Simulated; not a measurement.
# SiC (F-43m): phonon calculation by linear response

What are the phonon frequencies of SiC (F-43m)? A script is to give a phonon calculation by linear response; the system is SiC (F-43m).

Program: the Python package of the program. Level of theory: DFT PBEsol, plane waves, PAW. These are calculated values, not measurements.

**What was measured.**

“Insight into the structural, elastic and electronic properties of a new orthorhombic 6O-SiC polytype”, 2020, pmc:7200658 quotes, for a bulk crystal of SiC: band gap 2.4 eV (indirect).

How close the calculation comes is told below.

## (1) The structure

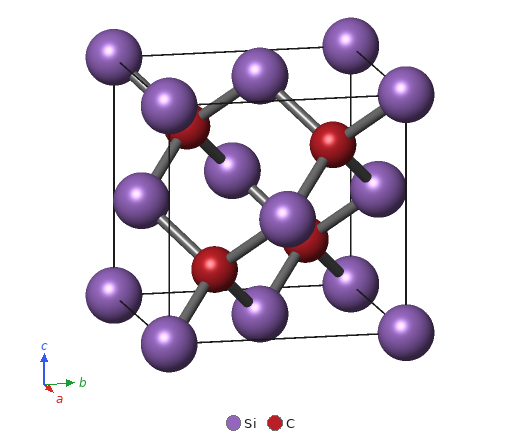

The starting structure, viewed slightly off an axis; silicon purple, carbon red. The cell is the conventional one. Atoms on cell faces are repeated.

No structure file is read: the coordinates are typed or built in the script.

## (2) Script

Input file sic.py:

```python
"""Zone-centre and zone-boundary phonons of SiC by linear response."""

from pathlib import Path

import dft
import numpy as np

lattice = dft.Lattice.of(
    (0.0, 2.179, 2.179),
    (2.179, 0.0, 2.179),
    (2.179, 2.179, 0.0),
)
sites = [
    ("Si", (0.0, 0.0, 0.0)),
    ("C", (0.25, 0.25, 0.25)),
]
crystal = dft.Crystal(lattice=lattice)
for symbol, position in sites:
    crystal = crystal.atom(symbol, position)

base = (
    crystal.calculation()
    .functional(dft.Functional.PBESOL)
    .pseudopotentials("paw")
    .occupations("fixed")
    .basis(550)
    .kpoints(8, 8, 8)
    .phonons("dfpt")
)
res = base.run(threads=1, backend="cpu", runs_dir="runs")
ph = res.phonons

print("Gamma modes (1/cm):", " ".join(f"{w:.1f}" for w in ph.gamma_omega_inv_cm))
print("in meV:", " ".join(f"{w * 0.1239842:.2f}" for w in ph.gamma_omega_inv_cm))
```

## (3) Launch

Launch:

```bash
$ python sic.py
```

Log:

```text
Gamma modes (1/cm): 0.0 0.0 0.0 786.0 786.0 786.0
in meV: 0.00 0.00 0.00 97.45 97.45 97.45
```

Wall time 4.6 s (1 thread of Arm Neoverse V1, shared host); peak memory 0.41 GiB.

Lines on the test bed's own set-up are left out of the output.

## (4) Size and end state of the run

The report of the run holds:

| item | value |
| --- | --- |
| SCF cycles in all | 7 |
| k-points solved | 59 |
| plane waves | 609 |
| bands | 8 |
| valence electrons | 8 |
| free energy (eV) | -868.70796 |
| Fermi level (eV) | 9.419 |
| lowest empty less highest filled level on the mesh, by band count (eV) | 1.243 |

## (5) Phonon frequencies

Frequencies in cm⁻¹ (negative: imaginary):

| q | frequencies |
| --- | --- |
| 0.000 0.000 0.000 | 0 0 0 786 786 786 |

## (6) What came out

| quantity | value |
| --- | --- |
| free energy | -868.7080 eV (-434.3540 eV/atom) |
| gap on the mesh | 1.24 eV |
| highest frequency | 786 cm⁻¹ |
| imaginary modes at these points | none |

In words: The long-range field of a polar crystal is left out, so longitudinal optical modes near Γ lie too low. All modes computed here are real. Only Γ is listed, so instabilities elsewhere in the zone are not shown. The highest lies at 786 cm⁻¹ (23.6 THz). On the mesh the gap is 1.24 eV; the true edges may lie between its points. Measured gap of SiC: 2.4 eV (indirect; quoted in “Insight into the structural, elastic and electronic properties of a new orthorhombic 6O-SiC polytype”, 2020, pmc:7200658). This calculation gives 1.24 eV (-48.2 %). 2 values of this kind are on record in papers (2.39 to 2.4 eV); this one was drawn at random among those near their median. Semilocal functionals underestimate gaps, which is the main cause of such a shortfall; excitons and temperature, left out, lower measured gaps and so can't explain it. What to keep in mind:
- The cell isn't relaxed first, so the values belong to this volume.
- No non-analytic term is added, so at the zone centre the longitudinal optical modes of a polar crystal aren't split off.
- The structure is taken as given; imaginary modes can come from an unrelaxed or unstable start.
